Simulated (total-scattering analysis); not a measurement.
# Structure factor of liquid Ni

Liquid Ni at 2050 K, in a periodic box of 2400 atoms; classical molecular dynamics, EAM universal-3 functions (Foiles, Baskes and Daw, Phys. Rev. B 33, 7983 (1986)). The density is 7.33 g/cm³. All curves are averages over 8.4 ps. How it was made: 2400 atoms placed at random at 7.86 g/cm³, melted at 2330 K for 8 ps, cooled at 200 K/ps.

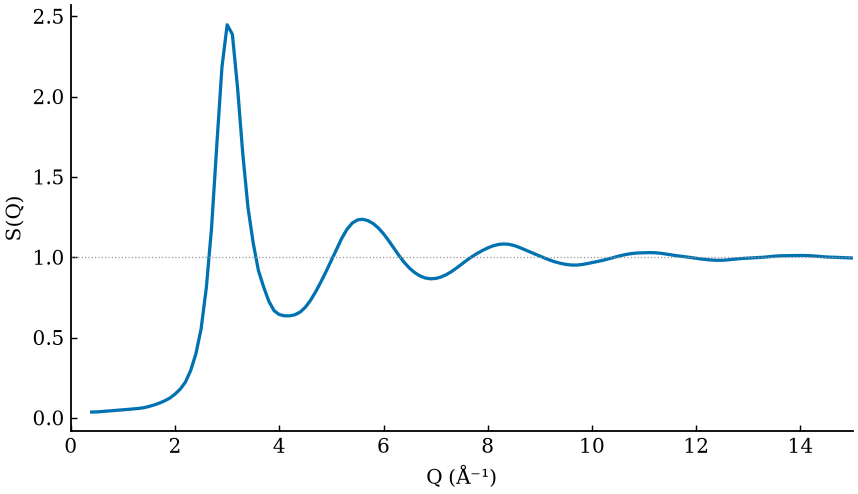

S(Q) has its highest peak at Q = 3.03 Å⁻¹, where it reaches about 2.5. With a single element every pair has the same weight, so X-rays and neutrons give the same S(Q). The nearest neighbours lie 2.43 Å apart, so the product of peak position and distance is 7.4. Close-packed liquid metals have 7.3 to 7.8. Further peaks follow at 5.6 and 8.3 Å⁻¹, lower and lower as S(Q) settles to 1.

Values given without a source come from calculations.

Run time: 32 s on 1 thread of Arm Neoverse V1, shared host (LAMMPS, dynamics of 12290 steps in all, Ni, 2400 atoms).
